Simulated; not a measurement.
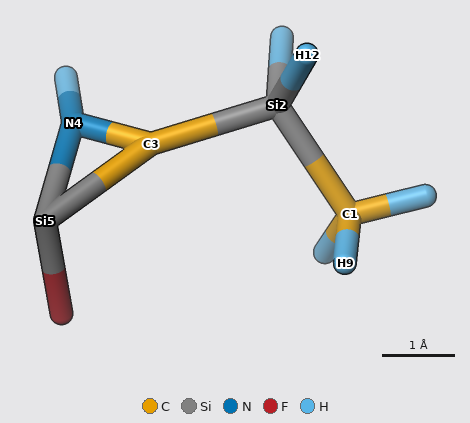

Fig. 1: The input geometry (stick view, seen on its broad side; atoms are numbered from 1 in the order of the input). Bond lengths as drawn: C–H 1.09 Å, C–N 1.28 Å, C–Si 1.86 to 1.95 Å, F–Si 1.64 Å, H–N 1.02 Å, H–Si 1.49 Å and N–Si 1.90 Å.

**C$_{2}$H$_{6}$FNSi$_{2}$: molecular dynamics**

The run: molecular dynamics of C$_{2}$H$_{6}$FNSi$_{2}$. Method and program: RKS PBE/def2-SVP.

The geometry comes from this level: PBE0-D4/def2-TZVP. Figures and captions count atoms from 1; the log counts them from 0 in places.

**The input**
```yaml
crystal:
  periodic: [false, false, false]
  atoms:
    - {symbol: C, position_ang: [0.202527, -0.423747, 1.820532]}
    - {symbol: Si, position_ang: [1.105558, -0.179429, 0.209480]}
    - {symbol: C, position_ang: [-0.102846, 0.553447, -1.017662]}
    - {symbol: N, position_ang: [-0.507728, 0.155882, -2.162309]}
    - {symbol: Si, position_ang: [-1.542166, 1.686519, -1.697601]}
    - {symbol: F, position_ang: [-2.781215, 0.916752, -0.946225]}
    - {symbol: H, position_ang: [0.875558, -0.825536, 2.580967]}
    - {symbol: H, position_ang: [-0.630305, -1.118689, 1.695553]}
    - {symbol: H, position_ang: [-0.197926, 0.526619, 2.178790]}
    - {symbol: H, position_ang: [1.657390, -1.461912, -0.317963]}
    - {symbol: H, position_ang: [-0.210693, -0.693871, -2.641726]}
    - {symbol: H, position_ang: [2.208749, 0.808764, 0.332165]}
basis:
  gaussian: {orbitals: def2-SVP}
hamiltonian: {xc: {name: PBE}}
md: {timestep: 1 fs, n_steps: 50, ensemble: nvt_langevin, temperature: 1500, initial_velocities: maxwell_boltzmann, friction: 0.01, seed: 75}
```

Machine: 4 threads of Arm Neoverse V2, 23 GiB of memory available, shared host.

Launch command:
```bash
dft run in.yaml --threads 4 --pin off --events-out ev --progress --plain --max-ram 10444MiB
```

**The program's output**
```
Functional definition: PBE
  name "PBE"
  cite "Perdew, Burke & Ernzerhof, Phys. Rev. Lett. 77, 3865 (1996) doi:10.1103/PhysRevLett.77.3865"
  parent pbe
  parameter kappa = 0.804
  parameter beta = 0.06672455060314922
  exchange = pbe_x(kappa = kappa, mu = beta*pi^2/3)
  correlation = pbe_c(beta = beta)
1376 factors; their error is unknown
mean field evaluation 1: about -22096.5389 eV, gradient 7.3e1 eV
mean field evaluation 2: about -22072.5740 eV, gradient 1.2e2 eV
mean field evaluation 4: about -22108.2426 eV, gradient 1.5e1 eV
mean field evaluation 8: about -22108.7719 eV, gradient 2.4e-1 eV
mean field evaluation 16: about -22108.6703 eV, gradient 6.3e-4 eV
mean field -22108.67031944 eV, -812.4786484443 hartree, gradient 3.5e-5 eV, S^2 0.000000; 0 other end points of the search recorded, 0 dependent functions left out
the calculation of the forces begins
reference -22108.67036161 eV, -812.4786499942 hartree; 31, 31 occupied and 91, 91 virtual orbitals, 1376 factors
md step     0: t =     0.00 fs  T =  1375.0 K  F+E_penalty+E_count = -22108.67031944 eV  E_kin = 2.132790 eV  (31 SCF iters)
these checks for a lower state are left out or cut short: starts, cluster_reference, orbital_swaps, neighbouring_geometries, increment
1376 factors; their error is unknown
mean field -22108.53793052 eV, -812.4737832415 hartree, gradient 9.5e-6 eV, S^2 0.000000; 0 other end points of the search recorded, 0 dependent functions left out
the calculation of the forces begins
reference -22108.53797269 eV, -812.4737847911 hartree; 31, 31 occupied and 91, 91 virtual orbitals, 1376 factors
md step     1: t =     1.00 fs  T =  1300.3 K  F+E_penalty+E_count = -22108.53793052 eV  E_kin = 2.016877 eV  (32 SCF iters)
[... from here on the SCF iterations and repeated set-up lines of each step are left out, up to the last step ...]
md step     2: t =     2.00 fs  T =  1068.0 K  F+E_penalty+E_count = -22108.23853719 eV  E_kin = 1.656587 eV  (32 SCF iters)
md step     3: t =     3.00 fs  T =  1036.7 K  F+E_penalty+E_count = -22107.99265421 eV  E_kin = 1.608095 eV  (32 SCF iters)
md step     4: t =     4.00 fs  T =   926.8 K  F+E_penalty+E_count = -22107.80638518 eV  E_kin = 1.437634 eV  (32 SCF iters)
md step     5: t =     5.00 fs  T =   783.8 K  F+E_penalty+E_count = -22107.69449110 eV  E_kin = 1.215738 eV  (31 SCF iters)
md step     6: t =     6.00 fs  T =   696.9 K  F+E_penalty+E_count = -22107.62643785 eV  E_kin = 1.080944 eV  (31 SCF iters)
md step     7: t =     7.00 fs  T =   666.9 K  F+E_penalty+E_count = -22107.54863608 eV  E_kin = 1.034492 eV  (32 SCF iters)
md step     8: t =     8.00 fs  T =   733.1 K  F+E_penalty+E_count = -22107.54784986 eV  E_kin = 1.137150 eV  (32 SCF iters)
md step     9: t =     9.00 fs  T =   895.9 K  F+E_penalty+E_count = -22107.81062568 eV  E_kin = 1.389632 eV  (32 SCF iters)
md step    10: t =    10.00 fs  T =  1080.4 K  F+E_penalty+E_count = -22108.06196544 eV  E_kin = 1.675888 eV  (32 SCF iters)
md step    11: t =    11.00 fs  T =   974.9 K  F+E_penalty+E_count = -22108.00069248 eV  E_kin = 1.512185 eV  (33 SCF iters)
md step    12: t =    12.00 fs  T =   863.7 K  F+E_penalty+E_count = -22107.75379468 eV  E_kin = 1.339648 eV  (33 SCF iters)
md step    13: t =    13.00 fs  T =   820.2 K  F+E_penalty+E_count = -22107.63222644 eV  E_kin = 1.272207 eV  (33 SCF iters)
md step    14: t =    14.00 fs  T =   894.5 K  F+E_penalty+E_count = -22107.73076279 eV  E_kin = 1.387500 eV  (32 SCF iters)
md step    15: t =    15.00 fs  T =  1059.8 K  F+E_penalty+E_count = -22107.86218415 eV  E_kin = 1.643857 eV  (32 SCF iters)
md step    16: t =    16.00 fs  T =  1091.5 K  F+E_penalty+E_count = -22107.88257093 eV  E_kin = 1.692983 eV  (32 SCF iters)
md step    17: t =    17.00 fs  T =  1042.7 K  F+E_penalty+E_count = -22107.72151398 eV  E_kin = 1.617412 eV  (32 SCF iters)
md step    18: t =    18.00 fs  T =   931.7 K  F+E_penalty+E_count = -22107.51032169 eV  E_kin = 1.445246 eV  (32 SCF iters)
md step    19: t =    19.00 fs  T =  1002.8 K  F+E_penalty+E_count = -22107.51434222 eV  E_kin = 1.555466 eV  (33 SCF iters)
md step    20: t =    20.00 fs  T =  1090.1 K  F+E_penalty+E_count = -22107.58609594 eV  E_kin = 1.690817 eV  (32 SCF iters)
md step    21: t =    21.00 fs  T =   984.7 K  F+E_penalty+E_count = -22107.50661046 eV  E_kin = 1.527383 eV  (32 SCF iters)
md step    22: t =    22.00 fs  T =   895.3 K  F+E_penalty+E_count = -22107.34644010 eV  E_kin = 1.388794 eV  (32 SCF iters)
md step    23: t =    23.00 fs  T =   962.9 K  F+E_penalty+E_count = -22107.28883322 eV  E_kin = 1.493532 eV  (33 SCF iters)
md step    24: t =    24.00 fs  T =  1162.2 K  F+E_penalty+E_count = -22107.43663418 eV  E_kin = 1.802736 eV  (32 SCF iters)
md step    25: t =    25.00 fs  T =  1406.1 K  F+E_penalty+E_count = -22107.61478444 eV  E_kin = 2.181030 eV  (32 SCF iters)
md step    26: t =    26.00 fs  T =  1546.0 K  F+E_penalty+E_count = -22107.65293386 eV  E_kin = 2.397988 eV  (32 SCF iters)
md step    27: t =    27.00 fs  T =  1460.9 K  F+E_penalty+E_count = -22107.49155667 eV  E_kin = 2.266045 eV  (32 SCF iters)
md step    28: t =    28.00 fs  T =  1160.0 K  F+E_penalty+E_count = -22107.17480316 eV  E_kin = 1.799306 eV  (31 SCF iters)
md step    29: t =    29.00 fs  T =  1082.2 K  F+E_penalty+E_count = -22106.90422172 eV  E_kin = 1.678578 eV  (31 SCF iters)
md step    30: t =    30.00 fs  T =  1105.8 K  F+E_penalty+E_count = -22106.92818995 eV  E_kin = 1.715158 eV  (31 SCF iters)
md step    31: t =    31.00 fs  T =  1100.1 K  F+E_penalty+E_count = -22107.08904659 eV  E_kin = 1.706348 eV  (31 SCF iters)
md step    32: t =    32.00 fs  T =  1203.9 K  F+E_penalty+E_count = -22107.14372698 eV  E_kin = 1.867414 eV  (32 SCF iters)
md step    33: t =    33.00 fs  T =  1037.6 K  F+E_penalty+E_count = -22107.00513516 eV  E_kin = 1.609519 eV  (32 SCF iters)
md step    34: t =    34.00 fs  T =   843.3 K  F+E_penalty+E_count = -22106.79877871 eV  E_kin = 1.308017 eV  (32 SCF iters)
md step    35: t =    35.00 fs  T =   816.9 K  F+E_penalty+E_count = -22106.78821359 eV  E_kin = 1.267157 eV  (31 SCF iters)
md step    36: t =    36.00 fs  T =   931.3 K  F+E_penalty+E_count = -22106.96387662 eV  E_kin = 1.444549 eV  (31 SCF iters)
md step    37: t =    37.00 fs  T =  1017.4 K  F+E_penalty+E_count = -22107.08699988 eV  E_kin = 1.578146 eV  (31 SCF iters)
md step    38: t =    38.00 fs  T =   890.1 K  F+E_penalty+E_count = -22107.02071208 eV  E_kin = 1.380575 eV  (32 SCF iters)
md step    39: t =    39.00 fs  T =   784.5 K  F+E_penalty+E_count = -22106.86564362 eV  E_kin = 1.216873 eV  (32 SCF iters)
md step    40: t =    40.00 fs  T =   749.0 K  F+E_penalty+E_count = -22106.86271502 eV  E_kin = 1.161747 eV  (32 SCF iters)
md step    41: t =    41.00 fs  T =   929.2 K  F+E_penalty+E_count = -22107.10055217 eV  E_kin = 1.441355 eV  (33 SCF iters)
md step    42: t =    42.00 fs  T =  1054.3 K  F+E_penalty+E_count = -22107.37704293 eV  E_kin = 1.635387 eV  (32 SCF iters)
md step    43: t =    43.00 fs  T =  1269.1 K  F+E_penalty+E_count = -22107.55048289 eV  E_kin = 1.968503 eV  (33 SCF iters)
md step    44: t =    44.00 fs  T =  1217.0 K  F+E_penalty+E_count = -22107.54877742 eV  E_kin = 1.887701 eV  (33 SCF iters)
md step    45: t =    45.00 fs  T =  1157.9 K  F+E_penalty+E_count = -22107.38097192 eV  E_kin = 1.796036 eV  (32 SCF iters)
md step    46: t =    46.00 fs  T =  1107.1 K  F+E_penalty+E_count = -22107.31164821 eV  E_kin = 1.717303 eV  (31 SCF iters)
md step    47: t =    47.00 fs  T =  1362.1 K  F+E_penalty+E_count = -22107.56667585 eV  E_kin = 2.112773 eV  (31 SCF iters)
md step    48: t =    48.00 fs  T =  1571.8 K  F+E_penalty+E_count = -22107.81593975 eV  E_kin = 2.437994 eV  (31 SCF iters)
md step    49: t =    49.00 fs  T =  1393.2 K  F+E_penalty+E_count = -22107.66624811 eV  E_kin = 2.161094 eV  (32 SCF iters)
these checks for a lower state are left out or cut short: starts, cluster_reference, orbital_swaps, neighbouring_geometries, increment
1376 factors; their error is unknown
mean field evaluation 416: about -22107.2316 eV, gradient 2.2e-5 eV
mean field -22107.23157147 eV, -812.4257754316 hartree, gradient 2.2e-5 eV, S^2 0.000000; 0 other end points of the search recorded, 0 dependent functions left out
the calculation of the forces begins
reference -22107.23161319 eV, -812.4257769649 hartree; 31, 31 occupied and 91, 91 virtual orbitals, 1376 factors
1376 factors; their error is unknown
mean field -22107.23157147 eV, -812.4257754316 hartree, gradient 2.6e-5 eV, S^2 0.000000; 1 other end points of the search recorded, 0 dependent functions left out
the calculation of the forces begins
reference -22107.23161319 eV, -812.4257769649 hartree; 31, 31 occupied and 91, 91 virtual orbitals, 1376 factors
md step    50: t =    50.00 fs  T =  1245.9 K  F+E_penalty+E_count = -22107.23157147 eV  E_kin = 1.932521 eV  (32 SCF iters)
```

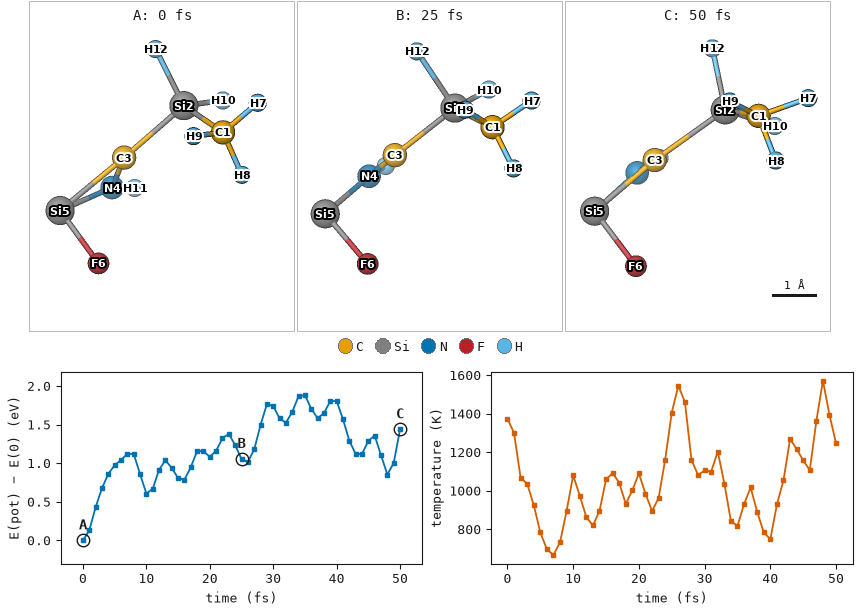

Fig. 2: Frames of the molecular dynamics (ball-and-stick, seen at a tilt) above the curves, on which the letters mark them. The trajectory kept here has 51 frames over 50 fs. The temperature starts at 1375 K, ranges from 667 to 1572 K and averages 1132 K over the second half. The potential energy ends 1.439 eV above its first value. After an unweighted best fit of the last frame on the first, the root-mean-square displacement is 0.44 Å, and H11 has moved furthest (0.79 Å).

```
Total energy: -22107.23161319 eV, -812.4257769649 hartree
Atom 0 at     0.635307     0.056098     1.849851 Å, force    -1.055090     0.649381     5.555805 eV/Å
Atom 1 at     0.954501    -0.286742     0.122571 Å, force    -0.807852    -1.836029    -1.888234 eV/Å
Atom 2 at    -0.315057     0.488449    -1.281682 Å, force     2.016052    -0.836344     1.638298 eV/Å
Atom 3 at    -0.447869     0.022530    -2.485410 Å, force    -2.177276     3.405808     1.658701 eV/Å
Atom 4 at    -1.707173     1.531295    -1.946504 Å, force    -1.638444     0.767479     0.198326 eV/Å
Atom 5 at    -2.942835     0.915653    -0.927360 Å, force     0.590983     0.071756    -0.678379 eV/Å
Atom 6 at     1.146826    -0.631243     2.741847 Å, force    -0.024879     1.632518    -2.416606 eV/Å
Atom 7 at    -0.373331    -0.297170     2.247897 Å, force     0.076250     0.692051    -0.936657 eV/Å
Atom 8 at     0.713205     1.211130     2.185364 Å, force    -0.012327    -2.277044    -0.657202 eV/Å
Atom 9 at     0.919698    -1.898957    -0.024232 Å, force     0.002667     1.405627    -0.170903 eV/Å
Atom 10 at     0.075868    -0.736213    -2.696266 Å, force     2.253600    -3.989575    -1.622958 eV/Å
Atom 11 at     2.327082     0.172686    -0.058395 Å, force     0.776317     0.314373    -0.680190 eV/Å
Dipole moment:     0.613358    -0.341836     0.258145 e Å
```

**Trajectory as extended XYZ (Å, eV, eV/Å), 8 of the 51 frames kept, from step=0 to step=50**
```
12
Properties=species:S:1:pos:R:3:forces:R:3 step=0 time_fs=0.0 energy=-22108.67032 temperature=1375.0
C     0.2025   -0.4237    1.8205    0.1032   0.0097  -0.1188
Si    1.1056   -0.1794    0.2095    0.0057   0.0251  -0.0585
C    -0.1028    0.5534   -1.0177    0.4172   0.1941   0.7727
N    -0.5077    0.1559   -2.1623   -0.1867  -0.1945  -0.6472
Si   -1.5422    1.6865   -1.6976    0.1898   1.1969  -0.4876
F    -2.7812    0.9168   -0.9462   -0.8266  -0.4930   0.4803
H     0.8756   -0.8255    2.5810    0.3355  -0.2057   0.3909
H    -0.6303   -1.1187    1.6956   -0.4190  -0.3514  -0.0604
H    -0.1979    0.5266    2.1788   -0.2013   0.4805   0.1813
H     1.6574   -1.4619   -0.3180    0.1435  -0.2931  -0.1024
H    -0.2107   -0.6939   -2.6417    0.1761  -0.5807  -0.3902
H     2.2087    0.8088    0.3322    0.2625   0.2122   0.0399
12
Properties=species:S:1:pos:R:3:forces:R:3 step=7 time_fs=7.0 energy=-22107.54864 temperature=666.9
C     0.2600   -0.3274    1.8811    1.2062  -2.9398  -0.0524
Si    1.0958   -0.2293    0.1775    1.1162   0.2706   0.2740
C    -0.1769    0.5890   -1.0420    1.9412  -2.7366  -1.0507
N    -0.4923    0.1533   -2.2574   -0.9827   2.9472   2.6189
Si   -1.5525    1.6617   -1.7110   -1.0903   1.5092  -0.6399
F    -2.7896    0.9224   -0.8630   -0.1571  -0.2304   0.0650
H     0.9407   -1.0913    2.5412   -0.9341   2.5286  -0.7848
H    -0.6136   -1.0150    1.8093   -0.4673   0.7830  -0.0531
H     0.0723    0.7521    2.0712   -0.0799  -0.5470   0.9673
H     1.9328   -1.6285   -0.2075   -1.0774   1.6450   0.1388
H    -0.3726   -0.6912   -2.7378    0.8862  -2.2050  -0.9685
H     2.0737    1.0000    0.4277   -0.3612  -1.0248  -0.5146
12
Properties=species:S:1:pos:R:3:forces:R:3 step=14 time_fs=14.0 energy=-22107.73076 temperature=894.5
C     0.3186   -0.2988    1.9335   -1.2176   0.8855  -0.6895
Si    1.1060   -0.2625    0.1387   -3.3241   2.2677   1.9133
C    -0.1778    0.5270   -1.0717    1.1090  -1.7140  -1.8164
N    -0.4787    0.1838   -2.3305    0.3485  -2.4987   0.9900
Si   -1.5960    1.6418   -1.7376   -0.8534   0.9675   0.1340
F    -2.8251    0.9394   -0.8115    0.2494  -0.0941  -0.3094
H     1.0828   -0.7153    2.5800    0.2766  -0.8382   0.6085
H    -0.7375   -0.6881    2.0896    1.0486  -0.2785  -0.1750
H     0.2385    0.7557    2.3121    0.0784  -0.1723  -0.4986
H     1.8876   -1.3863   -0.0721    1.2183  -2.2149  -0.9124
H    -0.2674   -0.8371   -2.7780   -0.2405   2.5712   0.9814
H     1.9078    0.8916    0.4045    1.3068   1.1187  -0.2258
12
Properties=species:S:1:pos:R:3:forces:R:3 step=21 time_fs=21.0 energy=-22107.50661 temperature=984.7
C     0.3659   -0.2249    1.9625    0.7101   1.2639   0.0230
Si    1.0632   -0.2918    0.1269    1.8962   0.5402   1.5254
C    -0.1223    0.3770   -1.1312   -0.3787   1.5875   1.2897
N    -0.4739    0.1887   -2.3359    0.9241  -3.3208  -1.7836
Si   -1.6458    1.6161   -1.7960    0.1219   0.4095   0.9486
F    -2.8315    0.9529   -0.8013    0.0999  -0.1820  -0.4773
H     1.1410   -0.5872    2.6373    0.4661  -1.2971   0.2002
H    -0.6170   -0.4728    2.3595   -0.6280  -1.0288  -0.4405
H     0.4301    0.7887    2.4318   -0.0426   0.6130  -1.1160
H     2.0090   -1.6315   -0.2171   -1.3054   1.3542   0.3387
H    -0.0648   -0.7139   -2.7938   -0.9606   1.3615  -0.1232
H     2.1201    0.9586    0.2387   -0.9031  -1.3010  -0.3851
12
Properties=species:S:1:pos:R:3:forces:R:3 step=29 time_fs=29.0 energy=-22106.90422 temperature=1082.2
C     0.4494   -0.1236    1.9802    2.2939  -1.9628   0.8364
Si    1.0305   -0.3202    0.1646   -1.2605   0.7793   0.9033
C    -0.0698    0.3163   -1.1532   -1.9638   1.8618   0.7327
N    -0.4160    0.1061   -2.3543   -2.5232   2.9344   1.6167
Si   -1.7242    1.6058   -1.8636    2.1582  -0.3710   0.3028
F    -2.8347    0.9834   -0.8283   -0.8228  -0.6463   0.1388
H     1.1412   -0.8533    2.6843   -0.5120   2.0270  -1.5618
H    -0.4563   -0.6647    2.3302   -0.7108   1.1695  -0.5254
H     0.6895    0.9907    2.1087   -0.8958  -1.2408   0.6770
H     1.5143   -1.4611   -0.4779    0.9266  -2.5329  -0.2887
H    -0.0279   -0.4716   -2.9995    1.7720  -3.2546  -2.9066
H     2.0291    0.6567   -0.0871    1.5383   1.2366   0.0749
12
Properties=species:S:1:pos:R:3:forces:R:3 step=36 time_fs=36.0 energy=-22106.96388 temperature=931.3
C     0.5626   -0.0735    1.9729   -2.8805  -0.3334  -1.7520
Si    0.9813   -0.3270    0.1977    2.4541  -0.9226  -4.0332
C    -0.0973    0.3473   -1.1739   -2.0893   0.7496  -1.3659
N    -0.4000    0.0336   -2.4071    0.1615   0.5264  -0.5714
Si   -1.7597    1.5901   -1.8979    2.4970  -0.6199  -0.0502
F    -2.8619    0.9867   -0.8550   -0.9753  -0.6857   0.3653
H     1.2743   -0.5902    2.5421    1.2183  -1.0751   1.5439
H    -0.5382   -0.3977    2.0992    1.3961   0.5245   0.3586
H     0.7224    0.9943    1.9950   -0.2029   1.0083   0.6387
H     1.2213   -1.7672   -0.6956   -0.0519   1.1958   1.8162
H     0.0492   -0.5870   -3.2219   -0.6228   0.5576   2.2364
H     2.2594    0.5847   -0.2615   -0.9043  -0.9256   0.8135
12
Properties=species:S:1:pos:R:3:forces:R:3 step=43 time_fs=43.0 energy=-22107.55048 temperature=1269.1
C     0.5934   -0.0314    1.8863    0.6643   2.0630   2.6007
Si    0.9699   -0.3281    0.1837    1.3050   3.0566  -3.4455
C    -0.1984    0.4186   -1.2391   -0.3123   0.0275   0.2689
N    -0.4258    0.0100   -2.4501    0.6612  -0.5453  -0.6558
Si   -1.7296    1.5731   -1.9197    0.8510  -0.5472   0.3512
F    -2.8970    0.9453   -0.8874   -0.0673  -0.1901  -0.2798
H     1.4111   -0.4539    2.5783   -1.5351  -0.1604  -0.4680
H    -0.4770   -0.1066    2.0484   -0.6806  -1.2662   0.8667
H     0.6419    1.0773    2.1587    0.4663  -0.5690  -0.7472
H     1.0038   -1.6194   -0.3697    0.3532  -2.2102  -0.2345
H     0.0935   -0.7770   -3.0472   -1.0269   1.1981   1.5419
H     2.2851    0.4996   -0.1580   -0.6789  -0.8568   0.2014
12
Properties=species:S:1:pos:R:3:forces:R:3 step=50 time_fs=50.0 energy=-22107.23157 temperature=1245.9
C     0.6353    0.0561    1.8499   -1.0551   0.6494   5.5558
Si    0.9545   -0.2867    0.1226   -0.8079  -1.8360  -1.8882
C    -0.3151    0.4884   -1.2817    2.0161  -0.8363   1.6383
N    -0.4479    0.0225   -2.4854   -2.1773   3.4058   1.6587
Si   -1.7072    1.5313   -1.9465   -1.6384   0.7675   0.1983
F    -2.9428    0.9157   -0.9274    0.5910   0.0718  -0.6784
H     1.1468   -0.6312    2.7418   -0.0249   1.6325  -2.4166
H    -0.3733   -0.2972    2.2479    0.0762   0.6921  -0.9367
H     0.7132    1.2111    2.1854   -0.0123  -2.2770  -0.6572
H     0.9197   -1.8990   -0.0242    0.0027   1.4056  -0.1709
H     0.0759   -0.7362   -2.6963    2.2536  -3.9896  -1.6230
H     2.3271    0.1727   -0.0584    0.7763   0.3144  -0.6802
```

**Results in brief**

- outcome: finished
- mean temperature over the second half: 1132 K
- trajectory: 50 steps, 50 fs
- ensemble: nvt_langevin
- temperature in the input: 1500 K
- time step: 1 fs
- potential energy (last step): −22107.2316 eV
- SCF solution under orbital rotations (last step): stable
- largest force (length of the vector) (last step): 5.692 eV/Å
- dipole moment (last step): 3.59 D
- wall time: 66 s (CPU time 4.1 min)
- peak memory: 0.16 GiB

**Remarks**

So short a trajectory is not equilibrated. The logged temperature at the start can lie below the typed one, since it is counted over all degrees of freedom.
